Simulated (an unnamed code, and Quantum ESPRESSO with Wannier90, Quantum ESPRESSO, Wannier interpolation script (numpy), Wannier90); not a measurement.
# TiRh: Hall conductivities by two programs

The same cell of TiRh goes through two programs. Which numbers are robust?

Calculated with the unnamed code, and Quantum ESPRESSO with Wannier90; PBE, plane waves, spinors with spin–orbit coupling; Wannier interpolation.

### Step 1. The starting structure

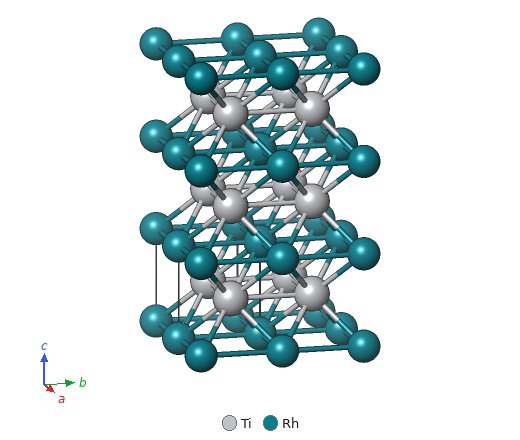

The cell as given, slightly off an axis (titanium light grey, rhodium blue). 2×2×3 cells are drawn. Some periodic images of atoms are drawn too.

As a file:

```cif
data_structure
_symmetry_space_group_name_H-M 'P 1'
_symmetry_Int_Tables_number 1
_cell_length_a 2.9880
_cell_length_b 2.9880
_cell_length_c 3.3500
_cell_angle_alpha 90.000
_cell_angle_beta 90.000
_cell_angle_gamma 90.000
_cell_volume 29.91
loop_
_atom_site_label
_atom_site_type_symbol
_atom_site_fract_x
_atom_site_fract_y
_atom_site_fract_z
_atom_site_occupancy
Ti1 Ti 0.50000 0.50000 0.50000 1
Rh2 Rh 0.00000 0.00000 0.00000 1
```

The cell is taken from the Crystallography Open Database. 

### Step 2. Self-consistent run, the unnamed code

A spin Hall current needs spin–orbit coupling here, so the states are spinors from the start. The run fixes the density and the energy scale for the windows of the Wannier step. A path through the zone is solved too, as a test for the model.

File input.yaml:

```yaml
crystal:
  lattice:
    - [2.988, 0.0, 0.0]
    - [0.0, 2.988, 0.0]
    - [0.0, 0.0, 3.35]
  atoms:
    - { symbol: Ti, position: [0.5, 0.5, 0.5] }
    - { symbol: Rh, position: [0.0, 0.0, 0.0] }
kpoints:
  mp_grid: { grid: [7, 7, 6] }
  band_path:
    path:
      - [0.0, 0.0, 0.0]
      - [0.0, 0.5, 0.0]
      - [0.5, 0.5, 0.0]
      - [0.0, 0.0, 0.0]
      - [0.0, 0.0, 0.5]
      - [0.0, 0.5, 0.5]
    npoints: 15
scf:
  occupations: { method: fermi_dirac, width: 0.05 }
  n_extra_bands: 25
  max_iter: 120
hamiltonian:
  xc: pbe
magnetization:
  noncollinear: true
  spin_orbit: true
output:
  write_bands: true
  eigenvalues: true
checkpoint:
  write: ck
```

Command:

```console
dft run input.yaml --threads 2 --pin off --max-ram 6144MiB --backend cpu --events-out ev --progress --plain --runs-dir out
```

Numbers of over 12 decimals in the logs are rounded to 6 here.

The log of the run:

```text
scf.n_extra_bands = 25 over 29 filled bands (N_el = 29.0): the run solves 54 bands
Engine: dft, aarch64-unknown-linux-gnu
Pseudopotentials: kind: paw_fr
Pseudopotential: Ti, paw_fr, valence charge 12, recommended cutoff 420 eV (normal), Ti.paw#standard-fr
Pseudopotential: Rh, paw_fr, valence charge 17, recommended cutoff 420 eV (normal), Rh.paw#standard-fr
Functional definition: PBE
[...]
k-point 0: bands = [... 25 lower, 16.0923, 16.7341, 16.7341, 18.8160, 18.8160, 19.7034, 19.7034, 20.9966, ... 21 higher]
  k-point 1: bands = [... 25 lower, 16.1253, 16.8234, 16.8234, 18.4684, 18.4684, 19.6134, 19.6134, 20.5243, ... 21 higher]
  k-point 2: bands = [... 25 lower, 16.2185, 17.0236, 17.0236, 17.7028, 17.7028, 18.9835, 18.9835, 19.6285, ... 21 higher]
  k-point 39: bands = [... 25 lower, 16.6375, 16.7471, 16.7471, 17.4595, 17.4595, 18.3716, 18.3716, 20.6611, ... 21 higher]
[key lines of the parts left out:]
SCF converged after 11 iterations
Magnetization: |M| = 0.0000 μB,  M = (+0.0000, +0.0000, +0.0000) μB
Free energy (F): -8905.926018 eV
Fermi energy:    18.513915 eV
```

Run time: 17 s. Hardware: 2 threads of Arm Neoverse V1, shared host; peak memory 0.47 GiB.

Read from the output:

* Fermi energy: 18.51 eV

The run, held to time reversal, converged; its Fermi energy lies at 18.51 eV on this program's zero.

### Step 3. The Wannier set

The dense sums are done on a tight-binding model made from this coarse mesh. The frozen window covers the Fermi energy, where the model has to be best; the outer window reaches high to give the trial orbitals states to project on.

Trial orbitals: Ti 4s, Ti 4p, Ti 3d, Rh 5s, Rh 5p and Rh 4d (36 spinor functions). The windows are counted from the Fermi energy of the run before: outer to 41.0 eV above it, frozen to 3.0 eV.

input.yaml, the sections that differ from step 2:

```yaml
kpoints:
  mp_grid: { grid: [7, 7, 6] }
checkpoint:
  read: ck
output:
  wannier:
    kmesh: [5, 5, 4]
    projections:
      - { species: Ti, l: s, shell: 4 }
      - { species: Ti, l: p, shell: 4 }
      - { species: Ti, l: d, shell: 3 }
      - { species: Rh, l: s, shell: 5 }
      - { species: Rh, l: p, shell: 5 }
      - { species: Rh, l: d, shell: 4 }
    seedname: w
    disentanglement:
      window: [10.91, 59.5]
      frozen_window: [10.91, 21.51]
      conv_tol: 1.0e-07
      mix: 1.0
    minimise: true
    conv_tol: 1.0e-05
    max_iter: 1500
    write_tb: true
# crystal, scf, hamiltonian, magnetization: as in step 2
```

The log of the run:

```text
Ti: the file doesn't list 4p, so it is added from the neutral free atom; the dataset's partial waves leave at most 2.0e-3 of an orbital's norm unspanned inside its sphere
Rh: the file doesn't list 5p, so it is added from the neutral free atom; the dataset's partial waves leave at most 1.1e-4 of an orbital's norm unspanned inside its sphere
[...]
Crystal: 2 atoms, lattice volume = 29.909 Å³
[...]
k-point 2: bands = [... 25 lower, 16.2184, 17.0236, 17.0236, 17.7028, 17.7028, 18.9835, 18.9835, 19.6285, ... 21 higher]
  k-point 39: bands = [... 25 lower, 16.6375, 16.7470, 16.7470, 17.4595, 17.4595, 18.3715, 18.3715, 20.6611, ... 21 higher]
Wannier search: line search 1 of at most 1500: gauge-dependent spread (as the search counts it) 17.4009979 Å², largest recent change 7.7e0 Å² and fall left 5.9e-2 Å² against conv_tol 1.0e-5 Å², 0 stops escaped
[key lines of the parts left out:]
SCF converged after 3 iterations
Magnetization: |M| = 0.0000 μB,  M = (+0.0000, +0.0000, +0.0000) μB
Free energy (F): -8905.926018 eV
Fermi energy:    18.513896 eV
```

Wall time 66 s (2 threads); peak memory 0.83 GiB.

This step gave:

- gauge-invariant spread: 27.91 Å²
- total spread: 33.87 Å²
- line searches of the spread: 35
- subspace iterations: 110
- mean miss of frozen states between mesh points: 0.003069 eV

The run warns that some states missed the solver's threshold; the test on the path below shows whether that reached the model.

### Step 4. Sums over the zone

The spin Berry curvature peaks sharply where spin–orbit coupling splits states near the Fermi energy, so the sum is repeated on finer meshes, and a temperature smooths the occupation step.

A script picks the subspace from the projections, lowers the spread by a short descent, and takes spin and orbital operators from the orthonormalised projections. Pairs of states closer than 0.02 eV are damped in the spin and orbital sums (the key broadening serves the optics alone). Meshes are rounded to multiples of the Wannier mesh, and the results are averaged over the point group, which imposes its zeros and equalities. The tops of the windows are set anew from the energies on the Wannier mesh. The key l_leaves_out drops the listed p shells from the orbital operator. 

File berry.in:

```
seed = w
model = projections
fermi_energy = 18.51391
temperature = 300
threads = 2
electrons = 13
meshes = 20 20 16  40 40 32  60 60 48
reduce_mesh = true
outer_window = 10.91 59.18
frozen_window = 10.91 21.51
subspace_iterations = 15
spread_steps = 150
start = atomic
l_leaves_out = 2 5  # p shells of the metals
broadening = 0.2
bands_file = bands.tsv
path = 0 0 0  0 0.5 0  0.5 0.5 0  0 0 0  0 0 0.5  0 0.5 0.5
check_window = 1.5
```

Command:

```console
python berry.py berry.in
```

The log of the run:

```text
Wannier interpolation of Berry-phase quantities

 bands 88, functions 36, k-points 100 (5 5 4), neighbours 6
 states in the outer window: 64 to 70; frozen: 20 to 24
 subspace: Omega_I = 28.0777 A^2 after 15 iterations; least singular value of the projections 4.58e-02; spread descent 48 steps; share on the trial orbitals 0.9873
 total spread 45.4983 A^2
   n      centre (A)                     spread (A^2)
   1    1.4940    1.4940    1.6750     1.4209
   2    1.4940    1.4940    1.6750     1.4209
   3    1.4940    1.4940    1.6750     2.0114
   4    1.4940    1.4940    1.6750     2.0114
   5    1.4940    1.4940    1.6750     2.0104
   6    1.4940    1.4940    1.6750     2.0104
[...]
sums are averaged over 32 operations of the point group (16 with time reversal)
 Fermi level of the model for 13 electrons at 300 K: 18.5088 eV (-5 meV from the typed one)

 bands on the path within 1.5 eV of the Fermi level: miss against the run's own, r.m.s. 22.7 meV, largest 184 meV (1050 levels)
 model ready after 20 s

 anomalous Hall conductivity at the Fermi level (S/cm)
   mesh            T = 0: yz          zx          xy    |  T: yz          zx          xy       seconds   points summed
   20   20   16          0.0         0.0         0.0  |         0.0         0.0         0.0      10.4      6400
   40   40   32          0.0         0.0         0.0  |         0.0         0.0         0.0      18.3      7500
   60   60   48          0.0         0.0         0.0  |         0.0         0.0         0.0      37.1     19600
 mesh 20 20 16: spin Hall z:xy x:yz y:zx     115.0      92.1     152.6; orbital    3233.8    2897.5    2704.9; Nernst   0.000   0.000   0.000
 mesh 40 40 32: spin Hall z:xy x:yz y:zx     186.7     115.8     162.9; orbital    3228.0    2928.2    2699.4; Nernst   0.000   0.000   0.000
 mesh 60 60 48: spin Hall z:xy x:yz y:zx     154.2     109.3     153.0; orbital    3170.5    2931.4    2700.4; Nernst   0.000   0.000   0.000
 largest part removed by the averaging on the shifted mesh 20 20 16 (noise of model and mesh): ahc 0, shc 128, ohc 431

 at the Fermi level, T = 300 K: states below 12.998, density of states 2.822 /eV a cell
[...]
plasma energies xx yy zz (eV):    5.336    5.336    6.445
[...]
spin Hall conductivity ((hbar/e) S/cm); rows current, columns field
   x         0.0        0.0        0.0
             0.0        0.0      109.3
             0.0     -153.0        0.0
   y         0.0        0.0     -109.3
             0.0        0.0        0.0
           153.0        0.0        0.0
   z         0.0      154.2        0.0
          -154.2        0.0        0.0
             0.0        0.0        0.0
 orbital (atom-centred) Hall conductivity ((hbar/e) S/cm); rows current, columns field
   x         0.0        0.0        0.0
             0.0        0.0     2931.4
             0.0    -2700.4        0.0
   y         0.0        0.0    -2931.4
             0.0        0.0        0.0
          2700.4        0.0        0.0
   z         0.0     3170.5        0.0
         -3170.5        0.0        0.0
             0.0        0.0        0.0
[...]
done after 86 s
```

It took 87 s on 2 threads; peak memory 0.43 GiB.

The model follows the run's bands within 1.5 eV of the Fermi energy to 23 meV r.m.s. and 184 meV at worst, inside the 50 and 400 meV that were set as limits.

On the meshes from coarse to fine the spin Hall component z:xy at 300 K reads 115, 187 and 154 (hbar/e) S/cm. The last step changes it by about 21 %, so the sum is not converged.

T = 300 K, mesh [60, 60, 48]. Spin Hall conductivity against shift of the Fermi energy, zero at the neutral filling; values in (hbar/e) S/cm:

```tsv
shift of the Fermi energy (eV)	z:xy	x:yz	y:zx
-1.4	8.90	130	137
-1.2	17.1	248	257
-1.0	27.7	592	598
-0.8	31	119	121
-0.6	97	167	162
-0.4	80.8	125	133
-0.2	55.4	88.8	116
0.0	154	109	153
0.2	91.3	-145	-97.8
0.4	318	6.4	38
0.6	324	72.3	84.0
0.8	500	-110	-55.8
1.0	193	102	126
1.2	107	192	240
1.4	72.7	116	120
```

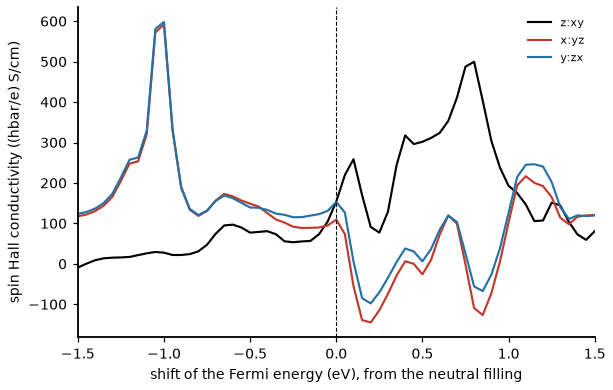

Spin Hall conductivity, plotted against shift of the Fermi energy.

### Step 5. Self-consistent run, Quantum ESPRESSO

The second program starts from the same cell.

File scf.in:

```
&control
  calculation = 'scf', prefix = 'w', outdir = './tmp', pseudo_dir = './pseudo'
/
&system
  ibrav = 0, nat = 2, ntyp = 2
  ecutwfc = 75
  occupations = 'smearing', smearing = 'fd', degauss = 0.003675
  nbnd = 55
  noncolin = .true., lspinorb = .true.
/
&electrons
  conv_thr = 1e-09, mixing_beta = 0.4, mixing_mode = 'plain', electron_maxstep = 100
/
CELL_PARAMETERS angstrom
 2.98800000 0.00000000 0.00000000
 0.00000000 2.98800000 0.00000000
 0.00000000 0.00000000 3.35000000
ATOMIC_SPECIES
 Ti 1.0 Ti.upf
 Rh 1.0 Rh.upf
ATOMIC_POSITIONS crystal
 Ti 0.50000000 0.50000000 0.50000000
 Rh 0.00000000 0.00000000 0.00000000
K_POINTS automatic
 7 7 6 0 0 0
```

Command:

```console
OMP_NUM_THREADS=1 mpirun -n 2 pw.x -nk 2 -in scf.in > scf.out
```

The log of the run:

```text
[excerpt: banner, timings and solver notes left out]
Program PWSCF v.7.5 starts
     bravais-lattice index     =            0
     lattice parameter (alat)  =       5.6465  a.u.
     unit-cell volume          =     201.8378 (a.u.)^3
     number of atoms/cell      =            2
     number of atomic types    =            2
     number of electrons       =        29.00
     number of Kohn-Sham states=           55
[...]
Called by electrons:
     Called by c_bands:
     Called by *egterg:
     Called by h_psi:
     General routines
     Parallel routines
=------------------------------------------------------------------------------=
   JOB DONE.
=------------------------------------------------------------------------------=
=------------------------------------------------------------------------------=
   JOB DONE.
=------------------------------------------------------------------------------=
[key lines of the parts left out:]
!    total energy              =    -353.36926284 Ry
the Fermi energy is    18.6672 ev
convergence has been achieved in  11 iterations
```

Hardware: 2 MPI ranks.

This step gave:

| Item | Value |
| --- | --- |
| Fermi energy | 18.67 eV |

The run, held to time reversal, converged; its Fermi energy lies at 18.67 eV on this program's zero.

### Step 6. Non-self-consistent run

This interface needs every point of a uniform mesh, without symmetry, and many empty states for the outer window.

File nscf.in:

```
&control
  calculation = 'nscf', prefix = 'w', outdir = './tmp', pseudo_dir = './pseudo', verbosity = 'low'
/
&system
  ibrav = 0, nat = 2, ntyp = 2
  ecutwfc = 75
  occupations = 'smearing', smearing = 'fd', degauss = 0.003675
  nbnd = 90
  noncolin = .true., lspinorb = .true.
  nosym = .true., noinv = .true.
/
&electrons
  conv_thr = 1e-09, mixing_beta = 0.4, mixing_mode = 'plain', electron_maxstep = 100, diago_full_acc = .true.
/
CELL_PARAMETERS angstrom
 2.98800000 0.00000000 0.00000000
 0.00000000 2.98800000 0.00000000
 0.00000000 0.00000000 3.35000000
ATOMIC_SPECIES
 Ti 1.0 Ti.upf
 Rh 1.0 Rh.upf
ATOMIC_POSITIONS crystal
 Ti 0.50000000 0.50000000 0.50000000
 Rh 0.00000000 0.00000000 0.00000000
K_POINTS crystal
100
 0.0000000000 0.0000000000 0.0000000000 0.01000000
 0.0000000000 0.0000000000 0.2500000000 0.01000000
 0.0000000000 0.0000000000 0.5000000000 0.01000000
 ... (the rest of the uniform mesh)
```

Command:

```console
OMP_NUM_THREADS=1 mpirun -n 2 pw.x -nk 2 -in nscf.in > nscf.out
```

The log of the run:

```text
[excerpt: banner, timings and solver notes left out]
[banner, memory and clock lines left out]
     bravais-lattice index     =            0
     lattice parameter (alat)  =       5.6465  a.u.
     unit-cell volume          =     201.8378 (a.u.)^3
     number of atoms/cell      =            2
     number of atomic types    =            2
     number of electrons       =        29.00
     number of Kohn-Sham states=           90
     kinetic-energy cutoff     =      75.0000  Ry
     charge density cutoff     =     300.0000  Ry
[...]
Dense  grid:    17723 G-vectors     FFT dimensions: (  32,  32,  36)
     The potential is recalculated from file :
     ./tmp/w.save/charge-density
     Starting wfcs are   40 randomized atomic wfcs +   50 random wfcs
     Band Structure Calculation
     End of band structure calculation
     Number of k-points >= 100: set verbosity='high' to print the bands.
     the Fermi energy is    18.6786 ev
     (compare with:    18.6672 eV, computed in scf)
     XML data file, pseudopotentials, collected wavefunctions
```

### Step 7. Overlaps, projections and spin matrices

Overlaps between neighbouring points give spreads and the position operator; the spin matrices serve the spin current.

File pw2wan.in:

```
&inputpp
  outdir = './tmp', prefix = 'w', seedname = 'w'
  write_mmn = .true., write_amn = .true., write_spn = .true., spn_formatted = .true.
/
```

Command:

```console
OMP_NUM_THREADS=1 mpirun -n 2 pw2wannier90.x -in pw2wan.in > pw2wannier90.out
```

The log of the run:

```text
[excerpt: banner, timings and solver notes left out]
[banner, memory and clock lines left out]
     Reading nscf_save data
     ./tmp/w.save/
     IMPORTANT: XC functional enforced from input :
     Exchange-correlation= PBE
                           (   1   4   3   4   0   0   0)
     Any further DFT definition will be discarded
     Please, verify this is what you really want
     Reading collected, re-writing distributed wavefunctions
      Spin CASE ( non-collinear )
  Wannier mode is: standalone
  -----------------
  *** Reading nnkp
  -----------------
[...]
0.500000    0.500000    0.560576  1  1  1    1.000000
[... cut ...]
  *** Compute  A projections
  Number of local k points =      100
  AMN calculated
  ---------------
  *** Compute  M
  ---------------
  Number of local k points =      100
  MMN calculated
  ------------------
  *** Compute  Spin
  ------------------
  Number of local k points =      100
  SPIN calculated
  *** Orbital terms are not computed
  *** SHC terms are not computed
  ----------------
  *** Write bands
  ----------------
  *** Plot info is not printed
  *** Parity info is not printed
  ------------
  *** Stop pp
  ------------
     Internal routines:
     Internal routines:
```

Hardware: 2 MPI ranks.

### Step 8. Wannier90

The subspace is chosen for smoothness across the zone with the frozen states kept; with no localisation steps the functions are the projections of the trial orbitals on that subspace.

File w.win:

```
num_wann = 36
num_bands = 74
exclude_bands = 1-16
dis_win_max = 62.54
dis_froz_max = 21.67
dis_num_iter = 100
dis_conv_tol = 1e-7
dis_mix_ratio = 0.8
num_iter = 0
conv_tol = 1e-6
conv_window = 4
num_print_cycles = 50
guiding_centres = true
spinors = true
spn_formatted = true
write_u_matrices = true
begin projections
f=0.500000,0.500000,0.500000:s;p;d
f=0.000000,0.000000,0.000000:s;p;d
end projections
begin unit_cell_cart
ang
 2.98800000 0.00000000 0.00000000
 0.00000000 2.98800000 0.00000000
 0.00000000 0.00000000 3.35000000
end unit_cell_cart
begin atoms_frac
Ti 0.50000000 0.50000000 0.50000000
Rh 0.00000000 0.00000000 0.00000000
end atoms_frac
mp_grid = 5 5 4
begin kpoints
 0.0000000000 0.0000000000 0.0000000000
 0.0000000000 0.0000000000 0.2500000000
 0.0000000000 0.0000000000 0.5000000000
 ... (the rest of the uniform mesh)
end kpoints
```

Command:

```console
OMP_NUM_THREADS=1 mpirun -n 2 wannier90.x w > wannier90.out
```

The log of the run:

```text
[excerpt: banners, tables of k-points and intermediate centres left out]
                                    SYSTEM
                                    ------
                              Lattice Vectors (Ang)
                    a_1     2.988000   0.000000   0.000000
                    a_2     0.000000   2.988000   0.000000
                    a_3     0.000000   0.000000   3.350000
                   Unit Cell Volume:      29.90928  (Ang^3)
                        Reciprocal-Space Vectors (Ang^-1)
                    b_1     2.102806   0.000000   0.000000
[...]
 All done: wannier90 exiting
```

Read from the output:

- gauge-invariant spread: 27.08 Å²
- diagonal spread: 3.77e-5 Å²
- off-diagonal spread: 19.56 Å²
- total spread: 46.64 Å²

Interpolated by postw90 (geninterp) along a path through the zone, the model misses the run's bands near the Fermi energy by 18 meV r.m.s. (87 meV at most).

[end of part 1 of 2]

[Logs and program files are shortened in this print: banners, set-up blocks, solver, clock and traceback lines can be left out without a mark of their own.]

[Logs are printed without paths, hosts, clocks, repeated set-up lines and the standing remarks that a program may print on its own settings, such as how far it seeks lower states.]

[Hosts, paths, dates, database ids (printed as entryN), source tags and the programs' standing remarks are cut or masked in the printed files.]

[Where a cell is said to come from a database of computed structures, the database is the Materials Project.]

[Lattice constants of own cells that a recipe calls measured were typed without a cited source.]
